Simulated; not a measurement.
**V_Mg in MgO (Fm-3m), charge 0**

Wanted: the geometry of V_Mg at charge 0 in MgO (Fm-3m), and the states that it brings. We take a cell of 54 host atoms with 1 Mg taken out.

Method: plane-wave PAW DFT, r2SCAN; relaxation and single points of a defect supercell.

## Step 1: Starting point

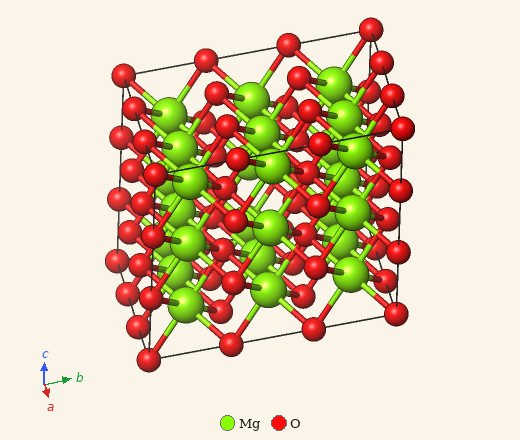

The cell as given, slightly off an axis (magnesium green, oxygen red). Bonds to atoms that aren't drawn are left out. Some periodic images of atoms are drawn too.

The cell holds 53 atoms: 26 Mg and 27 O. Cell: a = 9.193 Å, b = 9.193 Å, c = 9.193 Å, α = 60.0°, β = 60.0°, γ = 60.0°. It derives from MgO (space group Fm-3m). Nearest the centre at fractional (0.667, 0.667, 0.333): O28 at 2.17 Å, O32 at 2.17 Å, O44 at 2.17 Å, O34 at 2.17 Å, O50 at 2.17 Å, O46 at 2.17 Å, Mg35 at 3.06 Å, Mg47 at 3.06 Å.

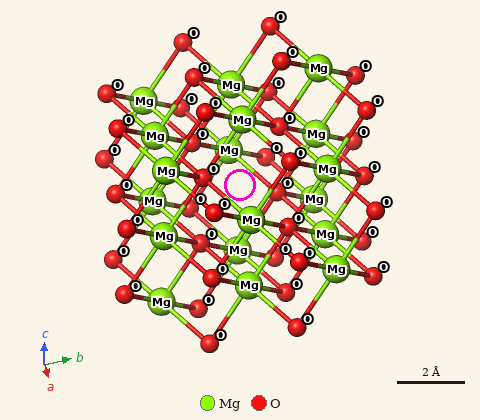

The atoms within 5 Å of the centre. A ring marks the centre wherever it is empty.

Known beforehand: the electronic dielectric constant, 3.24, and the static one, 10.37, from a response run on this crystal (DFPT, PBEsol) at that run's own cell.

The relaxed host is scaled by +3.0 % along all axes; the dielectric constants are those of the unstrained host.

The cell's shortest repeat is 9.2 Å.

The run is spin-polarised, with the moment locked to 2 μB.

## Step 2: Relaxing the atoms, r2SCAN

Random displacements of about 0.05 Å break the site symmetry at the start, so that the relaxation can reach a distorted minimum if there is one. Forces are taken at one point at (¼, ¼, ¼). The moment is locked at 2 μB to get this spin state; other moments, where tried, are runs of their own.

File q0_M2.relax/input.yaml:

```yaml
crystal:
  lattice:
    - [0.0, 6.5005802, 6.5005802]
    - [6.5005802, 0.0, 6.5005802]
    - [6.5005802, 6.5005802, 0.0]
  atoms:
    - { symbol: Mg, position: [0.0, 0.0, 0.0] }
    - { symbol: O, position: [0.16666667, 0.16666667, 0.16666667] }
    - { symbol: Mg, position: [0.0, 0.0, 0.33333333] }
    - { symbol: O, position: [0.16666667, 0.16666667, 0.5] }
    - { symbol: Mg, position: [0.0, 0.0, 0.66666667] }
    - { symbol: O, position: [0.16666667, 0.16666667, 0.83333333] }
    - { symbol: Mg, position: [0.0, 0.33333333, 0.0] }
    - { symbol: O, position: [0.16666667, 0.5, 0.16666667] }
    - { symbol: Mg, position: [0.0, 0.33333333, 0.33333333] }
    - { symbol: O, position: [0.16666667, 0.5, 0.5] }
    - { symbol: Mg, position: [0.0, 0.33333333, 0.66666667] }
    - { symbol: O, position: [0.16666667, 0.5, 0.83333333] }
    - { symbol: Mg, position: [0.0, 0.66666667, 0.0] }
    - { symbol: O, position: [0.16666667, 0.83333333, 0.16666667] }
    - { symbol: Mg, position: [0.0, 0.66666667, 0.33333333] }
    - { symbol: O, position: [0.16666667, 0.83333333, 0.5] }
    - { symbol: Mg, position: [0.0, 0.66666667, 0.66666667] }
    - { symbol: O, position: [0.16666667, 0.83333333, 0.83333333] }
    - { symbol: Mg, position: [0.33333333, 0.0, 0.0] }
    - { symbol: O, position: [0.5, 0.16666667, 0.16666667] }
    - { symbol: Mg, position: [0.33333333, 0.0, 0.33333333] }
    - { symbol: O, position: [0.5, 0.16666667, 0.5] }
    - { symbol: Mg, position: [0.33333333, 0.0, 0.66666667] }
    - { symbol: O, position: [0.5, 0.16666667, 0.83333333] }
    - { symbol: Mg, position: [0.33333333, 0.33333333, 0.0] }
    - { symbol: O, position: [0.5, 0.5, 0.16666667] }
    - { symbol: Mg, position: [0.33333333, 0.33333333, 0.33333333] }
    - { symbol: O, position: [0.5, 0.5, 0.5] }
    - { symbol: Mg, position: [0.33333333, 0.33333333, 0.66666667] }
    - { symbol: O, position: [0.5, 0.5, 0.83333333] }
    - { symbol: Mg, position: [0.33333333, 0.66666667, 0.0] }
    - { symbol: O, position: [0.5, 0.83333333, 0.16666667] }
    - { symbol: Mg, position: [0.33333333, 0.66666667, 0.33333333] }
    - { symbol: O, position: [0.5, 0.83333333, 0.5] }
    - { symbol: Mg, position: [0.33333333, 0.66666667, 0.66666667] }
    - { symbol: O, position: [0.5, 0.83333333, 0.83333333] }
    - { symbol: Mg, position: [0.66666667, 0.0, 0.0] }
    - { symbol: O, position: [0.83333333, 0.16666667, 0.16666667] }
    - { symbol: Mg, position: [0.66666667, 0.0, 0.33333333] }
    - { symbol: O, position: [0.83333333, 0.16666667, 0.5] }
    - { symbol: Mg, position: [0.66666667, 0.0, 0.66666667] }
    - { symbol: O, position: [0.83333333, 0.16666667, 0.83333333] }
    - { symbol: Mg, position: [0.66666667, 0.33333333, 0.0] }
    - { symbol: O, position: [0.83333333, 0.5, 0.16666667] }
    - { symbol: Mg, position: [0.66666667, 0.33333333, 0.33333333] }
    - { symbol: O, position: [0.83333333, 0.5, 0.5] }
    - { symbol: Mg, position: [0.66666667, 0.33333333, 0.66666667] }
    - { symbol: O, position: [0.83333333, 0.5, 0.83333333] }
    - { symbol: Mg, position: [0.66666667, 0.66666667, 0.0] }
    - { symbol: O, position: [0.83333333, 0.83333333, 0.16666667] }
    - { symbol: O, position: [0.83333333, 0.83333333, 0.5] }
    - { symbol: Mg, position: [0.66666667, 0.66666667, 0.66666667] }
    - { symbol: O, position: [0.83333333, 0.83333333, 0.83333333] }
  host:
    repeats: [3, 3, 3]
    atoms:
      - { symbol: Mg, position: [0.0, 0.0, 0.0] }
      - { symbol: O, position: [0.5, 0.5, 0.5] }
basis:
  ecutwfc: 500
  xc_grid: 2
hamiltonian:
  xc: r2scan
  pseudopotentials: { kind: paw, paw: { folder: soft_1 } }
kpoints:
  mp_grid: { grid: [1, 1, 1], shift: [0.25, 0.25, 0.25] }
magnetization:
  spin_polarized: true
  initial_magnetization: 2
  spin_locking: { lock_magnetization: hard }
scf:
  occupations: { method: fixed }
  max_iter: 60
output:
  forces: true
  charged_corrections:
    epsilon: 3.24
    static_epsilon: 10.37
    defect_position: [0.666667, 0.666667, 0.333333]
relax:
  f_tol: 0.02
  max_steps: 80
  random_displacement: { amplitude: 0.05, seed: 2187 }
checkpoint:
  write: "../q0_M2.relax.run"
  compress: false
  write_wavefunctions: true
  write_every: 100000
```

Command:

```sh
$ dft run input.yaml --threads 4 --pin off --max-ram 7536MiB --backend cpu --events-out ev --progress --plain --runs-dir out
```

Numbers of over 12 decimals in the logs are rounded to 6 here.

What it wrote:

```text
[... repeated set-up lines and file paths are left out, and long positions are rounded to six places ...]
Warning: This run holds its total moment fixed (magnetization.spin_locking.lock_magnetization: hard) and mixes its density by anderson or broyden (scf.mixing.algorithm, typed or taken by auto). [...]
Engine: dft, aarch64-unknown-linux-gnu
Pseudopotentials: kind: paw
Pseudopotential: Mg, paw, valence charge 10, recommended cutoff 500 eV (meta_gga), soft_1/Mg.paw
Pseudopotential: O, paw, valence charge 6, recommended cutoff 500 eV (meta_gga), soft_1/O.paw
Functional definition: r2SCAN
  parameter k0 = 0.174
  parameter k1 = 0.065
  parameter a1 = 4.9479
  exchange = r2scan_x(k0 = k0, k1 = k1, a1 = a1)
  correlation = r2scan_c
Crystal: 53 atoms, lattice volume = 549.397 Å³
Basis set: ecut = 500 eV, 13851 PW (Γ), exchange–correlation on 144×144×144 points (8 copies of the dense FFT grid, shifted against one another)
Bands: 265, of which v1, the nominal top of the filled ones, is band 211 counted from 1 (210 counted from 0)
Symmetry: 1 space group operations
k-points: 1
Non-local potential: Mg, projectors of the file, l = 0: 3, l = 1: 2, l = 2: 1
Non-local potential: O, projectors of the file, l = 0: 2, l = 1: 2, l = 2: 1
PAW form: soft (Blöchl's): semilocal exchange-correlation on the pseudo side does not see the compensation charge
PAW frozen core: Mg, regenerated for the run's functional (the file was generated under x = pbe(κ = 0.804, μ = 0.219515), c = pbe(β = 0.066725))
PAW frozen core: O, regenerated for the run's functional (the file was generated under x = pbe(κ = 0.804, μ = 0.219515), c = pbe(β = 0.066725))
PAW one-centre angular grid: Mg, 302 points (default); XC on 224 Gauss nodes
PAW one-centre angular grid: O, 302 points (default); XC on 160 Gauss nodes
Initial density: superposition of atomic densities (chi_scale 0.1, normalization cell, long waves kept (reshape's long-wave potential 0.28 eV rms))
Starting moments: Σ|m| = 2 μB on 53 of 53 sites
Initial wavefunctions: pseudopotential atomic-orbital guess
Functional: x = r2scan, c = r2scan; τ floored in thin density (d = 2e-4 eV/Å³)
SCF iter   1: F=—  HF=-65505.628395 eV  |F-HF|=—  |Δ(HF+E_count)|=         —  Δρ=5.02e-2 (↑3.54e-2 ↓5.02e-2)  dr2=2.33e1  dr2_τ=4.02e-1  dr2_m=1.10e0  M=2.000 μB ∫|m|=2.135 μB  β_m=1.20  ethr=3.10e-3  ⟨swp⟩=4.0  Hψ=1512  notcnv=0  defer=102
preconditioner: auto → Resta (q_TF=auto, 2.611 Å⁻¹)  ε∞=3.1  [insulator: Δε(μ)=0.189 eV  Ē_g=15.855 eV  n_scr=168 (ndim 8)  ℏωp=23.2 eV  f_vac=0.003  ε∞_Penn≈3.1]
spin=Collinear: Resta preconditioning applied to the charge; magnetization (m = ρ↑ − ρ↓) channel mixes plain (no charge-response kernel on spin).
SCF iter   2: F=—  HF=-65510.406590 eV  |F-HF|=—  |Δ(HF+E_count)|=    4.78e0  Δρ=2.84e-2 (↑2.84e-2 ↓2.72e-2)  dr2=1.05e1  dr2_τ=1.01e-1  dr2_m=5.25e-2  M=2.000 μB ∫|m|=2.319 μB  β_m=1.20  ethr=3.10e-3  ⟨swp⟩=2.5  Hψ=890  notcnv=0  defer=103  κ⁻¹=1.0e0(r=1)
SCF iter   3: F=—  HF=-65513.715401 eV  |F-HF|=—  |Δ(HF+E_count)|=    3.31e0  Δρ=3.61e-2 (↑1.41e-2 ↓3.61e-2)  dr2=1.23e1  dr2_τ=1.91e-1  dr2_m=1.27e0  M=2.000 μB ∫|m|=2.531 μB  β_m=1.20  ethr=2.50e-3  ⟨swp⟩=3.0  Hψ=900  notcnv=0  defer=101  κ⁻¹=1.0e-1(r=2)
SCF iter   4: F=—  HF=-65513.623647 eV  |F-HF|=—  |Δ(HF+E_count)|=   9.18e-2  Δρ=2.96e-2 (↑1.43e-2 ↓2.96e-2)  dr2=9.61e0  dr2_τ=1.18e-1  dr2_m=6.68e-1  M=2.000 μB ∫|m|=2.445 μB  β_m=1.20  ethr=2.50e-3  ⟨swp⟩=1.5  Hψ=506  notcnv=0  defer=96  κ⁻¹=4.4e-3(r=3)
SCF iter   5: F=—  HF=-65515.628409 eV  |F-HF|=—  |Δ(HF+E_count)|=    2.00e0  Δρ=3.39e-2 (↑8.85e-3 ↓3.39e-2)  dr2=9.40e0  dr2_τ=1.91e-1  dr2_m=1.32e0  M=2.000 μB ∫|m|=2.507 μB  β_m=1.20  ethr=2.28e-3  ⟨swp⟩=2.0  Hψ=697  notcnv=0  defer=99  κ⁻¹=8.9e-4(r=4)
SCF iter   6: F=—  HF=-65515.563429 eV  |F-HF|=—  |Δ(HF+E_count)|=   6.50e-2  Δρ=2.28e-2 (↑4.40e-3 ↓2.28e-2)  dr2=4.56e0  dr2_τ=7.29e-2  dr2_m=5.98e-1  M=2.000 μB ∫|m|=2.416 μB  β_m=1.20  ethr=2.23e-3  ⟨swp⟩=2.0  Hψ=615  notcnv=0  defer=104  κ⁻¹=8.7e-4(r=5)
SCF iter   7: F=—  HF=-65515.311336 eV  |F-HF|=—  |Δ(HF+E_count)|=   2.52e-1  Δρ=1.52e-2 (↑3.46e-3 ↓1.52e-2)  dr2=2.18e0  dr2_τ=3.24e-2  dr2_m=2.67e-1  M=2.000 μB ∫|m|=2.345 μB  β_m=1.20  ethr=1.08e-3  ⟨swp⟩=2.0  Hψ=501  notcnv=0  defer=104  κ⁻¹=8.6e-4(r=6)
SCF iter   8: F=—  HF=-65515.384203 eV  |F-HF|=—  |Δ(HF+E_count)|=   7.29e-2  Δρ=1.59e-2 (↑2.05e-3 ↓1.59e-2)  dr2=2.01e0  dr2_τ=3.16e-2  dr2_m=3.15e-1  M=2.000 μB ∫|m|=2.357 μB  β_m=1.20  ethr=5.16e-4  ⟨swp⟩=2.0  Hψ=592  notcnv=0  defer=104  κ⁻¹=4.5e-4(r=7)
SCF iter   9: F=—  HF=-65515.332063 eV  |F-HF|=—  |Δ(HF+E_count)|=   5.21e-2  Δρ=1.09e-2 (↑2.00e-3 ↓1.09e-2)  dr2=9.74e-1  dr2_τ=1.41e-2  dr2_m=1.37e-1  M=2.000 μB ∫|m|=2.320 μB  β_m=1.20  ethr=4.77e-4  ⟨swp⟩=1.5  Hψ=436  notcnv=0  defer=102  κ⁻¹=1.7e-4(r=8)
SCF iter  10: F=—  HF=-65515.314695 eV  |F-HF|=—  |Δ(HF+E_count)|=   1.74e-2  Δρ=6.13e-3 (↑1.91e-3 ↓6.13e-3)  dr2=3.05e-1  dr2_τ=4.18e-3  dr2_m=4.08e-2  M=2.000 μB ∫|m|=2.301 μB  β_m=1.20  ethr=2.31e-4  ⟨swp⟩=1.0  Hψ=497  notcnv=0  defer=102  κ⁻¹=1.6e-4(r=8)
[...]
relax step  16: F+E_penalty+E_count = -65516.48882060 eV  Δ(F+E_penalty+E_count) = -1.678e-6 eV  max|allowed force component| = 1.181e-3 eV/Å  Δτ_max = 0.0002 Å  (12 SCF iters, accepted)
relax step  17: F+E_penalty+E_count = -65516.48882244 eV  Δ(F+E_penalty+E_count) = -1.836e-6 eV  max|allowed force component| = 7.302e-4 eV/Å  Δτ_max = 0.0003 Å  (12 SCF iters, accepted)
relax step  18: F+E_penalty+E_count = -65516.48882635 eV  Δ(F+E_penalty+E_count) = -3.911e-6 eV  max|allowed force component| = 1.421e-3 eV/Å  Δτ_max = 0.0008 Å  (13 SCF iters, accepted)
relax step  19: F+E_penalty+E_count = -65516.48883144 eV  Δ(F+E_penalty+E_count) = -5.090e-6 eV  max|allowed force component| = 2.076e-3 eV/Å  Δτ_max = 0.0012 Å  (14 SCF iters, accepted)
[...]
relax step  20: F+E_penalty+E_count = -65516.48884067 eV  Δ(F+E_penalty+E_count) = -9.232e-6 eV  max|allowed force component| = 3.426e-3 eV/Å  Δτ_max = 0.0024 Å  (14 SCF iters, accepted)
NSCF: frozen V_eff on 1 k-points
the band table was solved once a step of the walk had ended and its energy, with any forces and stress, was formed, with the checks that follow a solve (2236 applications of the Hamiltonian). They found nothing against the state; [...]
iter 1 solved again at ethr=4.40e-12 eV; its pass at ethr=3.10e-3 eV (dr2=1.86e-8 eV) is discarded
SCF iter   1: F=—  HF=-65516.488841 eV  |F-HF|=—  |Δ(HF+E_count)|=         —  Δρ=1.48e-6 (↑8.84e-7 ↓1.48e-6)  dr2=1.87e-8  dr2_τ=3.51e-10  dr2_m=1.32e-9  M=2.000 μB ∫|m|=2.309 μB  β_m=1.20  ethr=4.40e-12  ⟨swp⟩=1.0  Hψ=1472  notcnv=0
SCF iter   2: F=-65516.488841 eV  HF=-65516.488841 eV  |F-HF|=2.43e-9  |Δ(HF+E_count)|=   1.77e-9  Δρ=1.14e-6 (↑7.53e-7 ↓1.14e-6)  dr2=8.75e-9  dr2_τ=2.39e-10  dr2_m=1.09e-9  M=2.000 μB ∫|m|=2.309 μB  ethr=4.40e-12  ⟨swp⟩=2.0  Hψ=944  notcnv=0
SCF 21 converged in 2 iterations: F = -65516.488841 eV  dr2 = 8.75e-9
NSCF: frozen V_eff on 1 k-points
the band table was solved once a step of the walk had ended and its energy, with any forces and stress, was formed, with the checks that follow a solve (1569 applications of the Hamiltonian). They found nothing against the state; [...]
SCF converged after 2 iterations
Stability not checked: this state was not tested for a lower state beside it, because the mixer in use, unlike msr1, does not test its closes by its own steps (another_mixer; see scf.mixing.algorithm and scf.lower_state_search)
Magnetization: 2.0000 μB (212.0000 up, 210.0000 down)
Absolute magnetization: 2.3083 μB (∫|ρ↑−ρ↓|, with the PAW one-centre terms)
Spin contamination: 0.0065 ħ² per cell (⟨S²⟩ above its minimum at these occupations)
Per-site moments (μB) at R_I (Å): [(8.57460268730774e-5, 0.839384), (0.066839, 0.888555), (-0.000571037, 0.890747), [... 50 left out ...]
Free energy (F): -65516.488841 eV
Harris-Foulkes:  -65516.488841 eV  (|F-HF|=2.43e-9)
Internal energy: -65516.488841 eV  (E = F + TS)
E sigma→0 (E₀):  -65516.488841 eV
Fermi energy:    6.369154 (↑ 6.207391, ↓ 6.369154) eV
--- Per-component energies (eV) ---
  E_band       = -8749.164163
  E_kinetic    = 6456.301697
  E_local      = -47001.122828  (includes V_loc(G=0)·N_el)
  E_nonlocal   = 6463.021727
  E_hartree    = 15796.517535
  E_xc         = -2611.129013
  E_vxc        = -3766.059439  (∫ρ·V_xc dr)
  E_paw        = -12366.625221  (= ΣΔE_a)
  E_vpaw       = -2738.911688  (= ΣTr[D̂ρ^β])
  E_aug_tail   = 0.003806  (compensation charges beyond the density's cutoff)
  E_vtau       = 244.567407  (kinetic-family band-sum trace: ∫τ·v_τ [+ j·A + Jᵃ·Aᵃ] dr)
  E_ewald      = -32251.912725
  E_core_change = -1.543820  (= ΣΔE_core)
  E_smearing   = -0.000000  (= −TS)
  E_closure    = 0.000000  (closes the sum)
  Σ components = -65516.488841   (vs F -65516.488841, Δ=0.00e0)
--- Forces (eV/Å), atoms counted from 1 ---
  atom   1  Mg    -0.00062725    -0.00070924     0.00071300
  atom   2  O     -0.00096469    -0.00092749     0.00001467
  [... 10 atoms left out ...]
  atom  13  Mg    -0.00064235     0.00023310    -0.00001022
  [... 14 atoms left out ...]
  atom  28  O      0.00004809     0.00073852     0.00082964
  [... 3 atoms left out ...]
  atom  32  O      0.00095433     0.00218054     0.00130839
  atom  33  Mg     0.00000493    -0.00267458    -0.00365312
  atom  34  O      0.00081767     0.00096545    -0.00029222
  [... 2 atoms left out ...]
  atom  37  Mg    -0.00030149     0.00044417     0.00119725
  [... 6 atoms left out ...]
  atom  44  O      0.00061821     0.00045678    -0.00092464
  [... 1 atom left out ...]
  atom  46  O      0.00116857     0.00115007     0.00014894
  [... 2 atoms left out ...]
  atom  49  Mg    -0.00269527    -0.00187172    -0.00052047
  atom  50  O      0.00064806    -0.00026369    -0.00025619
  [... 3 atoms left out ...]
  max |Σ_I F_I| component: 2.30e-2 eV/Å
--- Band table (eV) ---
  k-point 0 ↑: bands = ["-69.0639", "-69.0633", "-69.0619", "-69.0617", [... 257 left out ...] "19.0690", "19.1514", "19.1547", "19.2061"]
  k-point 0 ↓: bands = ["-69.0645", "-69.0639", "-69.0625", "-69.0623", [... 257 left out ...] "19.1111", "19.2013", "19.2170", "19.2498"]
--- Relaxed structure (20 steps of the walk, 19 accepted, 0 SCFs on fresh bases) ---
  F+E_penalty+E_count = -65516.48884067 eV   max|allowed force component| = 3.426e-3 eV/Å
  atoms:
    - { symbol: Mg, position: [0.002956, -0.000468, -0.000255] }
    - { symbol: O, position: [0.164667, 0.167928, 0.166141] }
    [... 10 atoms left out ...]
    - { symbol: Mg, position: [-0.007038, 0.670014, 0.005722] }
    [... 14 atoms left out ...]
    - { symbol: O, position: [0.486882, 0.489311, 0.512324] }
    [... 3 atoms left out ...]
    - { symbol: O, position: [0.486892, 0.844939, 0.154980] }
    - { symbol: Mg, position: [0.340019, 0.667339, 0.332736] }
    - { symbol: O, position: [0.487516, 0.845826, 0.511470] }
    [... 2 atoms left out ...]
    - { symbol: Mg, position: [0.663392, -0.007357, 0.007878] }
    [... 6 atoms left out ...]
    - { symbol: O, position: [0.844876, 0.489870, 0.155102] }
    [... 1 atom left out ...]
    - { symbol: O, position: [0.842809, 0.487748, 0.511066] }
    [... 2 atoms left out ...]
    - { symbol: Mg, position: [0.664836, 0.667958, 0.005417] }
    - { symbol: O, position: [0.843653, 0.845840, 0.154624] }
    [... 3 atoms left out ...]
```

Run time: 12 min. Hardware: 4 threads of Arm Neoverse V1, shared host; peak memory 2.5 GiB.

Relaxation path:

```
step  energy less that of the first step (eV)  largest force component (eV/Å)
   1                                   0.0000                          1.6332
   2                                  -0.8473                          0.6304
   3                                  -0.9350                          1.0545
   4                                  -1.1425                          0.0771
   5                                  -1.1419                          0.0894
   6                                  -1.1474                          0.0296
   7                                  -1.1483                          0.0191
   8                                  -1.1488                          0.0170
   9                                  -1.1494                          0.0481
  10                                  -1.1501                          0.0125
  11                                  -1.1501                          0.0123
  12                                  -1.1504                          0.0067
  13                                  -1.1505                          0.0041
  14                                  -1.1505                          0.0042
  15                                  -1.1505                          0.0011
  16                                  -1.1505                          0.0012
  17                                  -1.1505                          0.0007
  18                                  -1.1505                          0.0014
  19                                  -1.1505                          0.0021
  20                                  -1.1505                          0.0034
```

Relaxation step 5 was tried and not accepted.

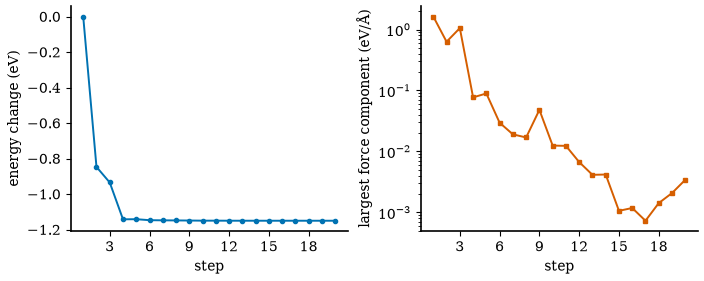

Energy and largest force along the relaxation.

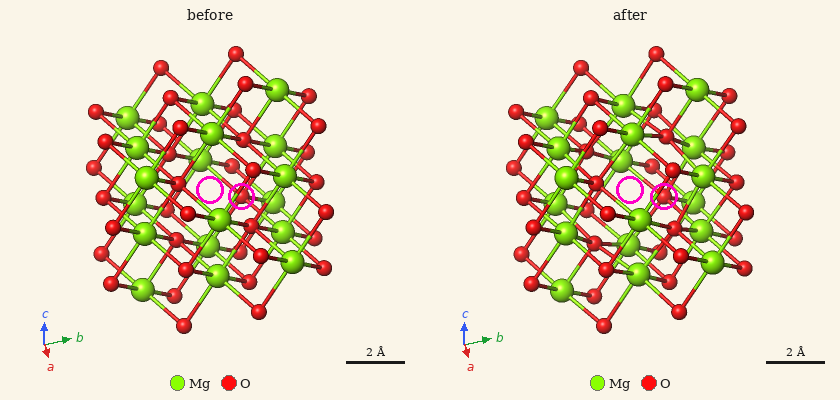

Before and after: the atoms that start within 5 Å of the centre. O32, which moves most, is ringed if it is among them. A ring with no atom in it marks the empty centre.

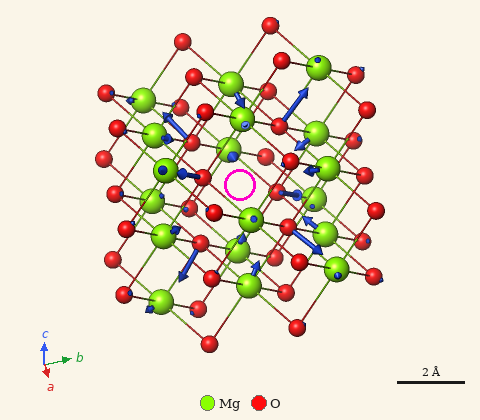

Displacements in the relaxation from the typed sites near the centre, exaggerated, the mean shift taken out; the longest in the cell stands for 0.16 Å. A ring marks the centre wherever it is empty.

The atoms that moved most (Å, from the sites as typed, ahead of the random displacement, the mean shift of all atoms taken out):

```
atom      dx      dy      dz  length
 O32   0.001  -0.159  -0.004   0.159
 O34   0.157  -0.005   0.005   0.157
 O50   0.004  -0.009   0.154   0.154
 O28   0.012  -0.003  -0.149   0.150
 O44  -0.140   0.002   0.014   0.140
 O46  -0.006   0.135  -0.013   0.136
Mg21  -0.057   0.047   0.001   0.073
Mg37   0.005   0.032  -0.064   0.071
```

The largest force component ends at 0.0034 eV/Å, within the tolerance of 0.02 eV/Å. The energy fell by 1.15 eV, counted from the randomly displaced start.

Neighbours of the ideal centre at the end:

```
atom  distance (Å)
 O46         2.300
 O44         2.308
 O50         2.315
 O28         2.322
 O34         2.323
 O32         2.328
Mg39         2.990
Mg21         2.992
Mg37         2.995
Mg33         3.003
Mg35         3.004
Mg13         3.006
Mg47         3.015
 Mg9         3.016
Mg49         3.017
Mg52         3.026
```

[end of part 1 of 2]

[Logs are printed without paths, hosts, clocks, repeated set-up lines and the standing remarks that a program may print on its own settings, such as how far it seeks lower states.]

[Hosts, paths, dates, database ids (printed as entryN), source tags and the programs' standing remarks are cut or masked in the printed files.]

[A defect's name tells the site on which it was built; relaxed atoms can leave that site.]

[For some hosts the program warned that the k-mesh of the response run may be too coarse for force constants and the static dielectric constant; such warnings are not shown here.]
